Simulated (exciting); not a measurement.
Consider GaS, space group R-3m.

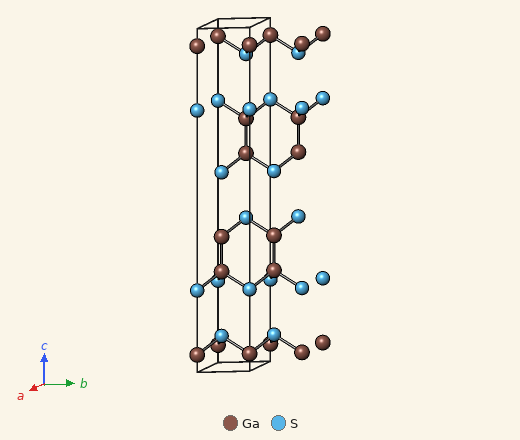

The structure (gallium brown, sulfur blue). Bonds to atoms that aren't drawn are left out. 1×2×1 conventional cells are drawn. Some periodic images of atoms are drawn too.

```xyz
4
Lattice="1.8018 1.0403 7.9893 -1.8018 1.0403 7.9893 0.0000 -2.0806 7.9893" Properties=species:S:1:pos:R:3 pbc="T T T"
Ga    0.0000    0.0000    1.2181
Ga    0.0000    0.0000   22.7498
S     0.0000    0.0000   18.2623
S     0.0000    0.0000    5.7056
```

Absorber: atom 3, with 3 Ga at 2.34 Å (pyramidal, site symmetry 3m). Method: exciting, all-electron LAPW+lo, LDA, exchange and screened direct term (singlet BSE), 3×3×3 shifted k points, 31 conduction bands, |G+q| up to 3 bohr⁻¹, full RPA screening with nempty = 60, Lorentzian half width 0.45 eV.

What does the S K spectrum look like, and is there a bound core exciton?

Bound core exciton? Yes on this mesh: the first bright state (over 5 % of the brightest) lies at -1.08 eV from the Kohn–Sham onset and at -1.43 eV from the lowest bare transition of its own mesh. Maxima (height): -0.7 eV (1.00), 2.1 eV (0.27), 3.8 eV (0.38), 5.3 eV (0.35), 6.2 eV (0.35) and 12.8 eV (0.21).

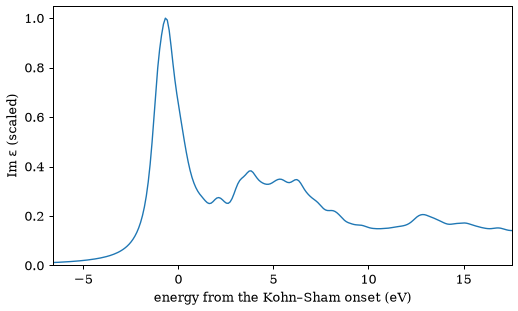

Energy from the Kohn–Sham onset, core level to the lowest empty state found on the meshes used; Im ε in relative units.

With 27 k points the binding energies are rough, and fine structure above the first lines is partly noise of the mesh. Exchange and the short-range direct term aren't converged in the kernel cutoff. The zero comes from the unshifted 3×3×3 ground-state mesh; it is exact only where the band minimum lies on that mesh. The structure is a Materials Project entry, computed there, and may be a hypothetical form.

Measured cost of this study's runs, whether or not they are used above (exciting, LDA, LAPW, GaS, 4 atoms, k-mesh 3×3×3), all on 4 MPI ranks of Arm Neoverse V2, shared host:

| run | empty bands | runs | wall time |
| --- | --- | --- | --- |
| SCF | – | 2 | 27 to 30 s each |
| core-level BSE | 31 | 1 | 12 min |

Each time is that of one step. Some steps read the files of earlier runs, which need not all be listed here.

[Banner, clock and machine lines of the logs are left out without a mark of their own.]

[Logs are printed without paths, hosts, clocks, repeated set-up lines and the standing remarks that a program may print on its own settings, such as how far it seeks lower states.]

[Hosts, paths, dates, database ids (printed as entryN), source tags and the programs' standing remarks are cut or masked in the printed files.]
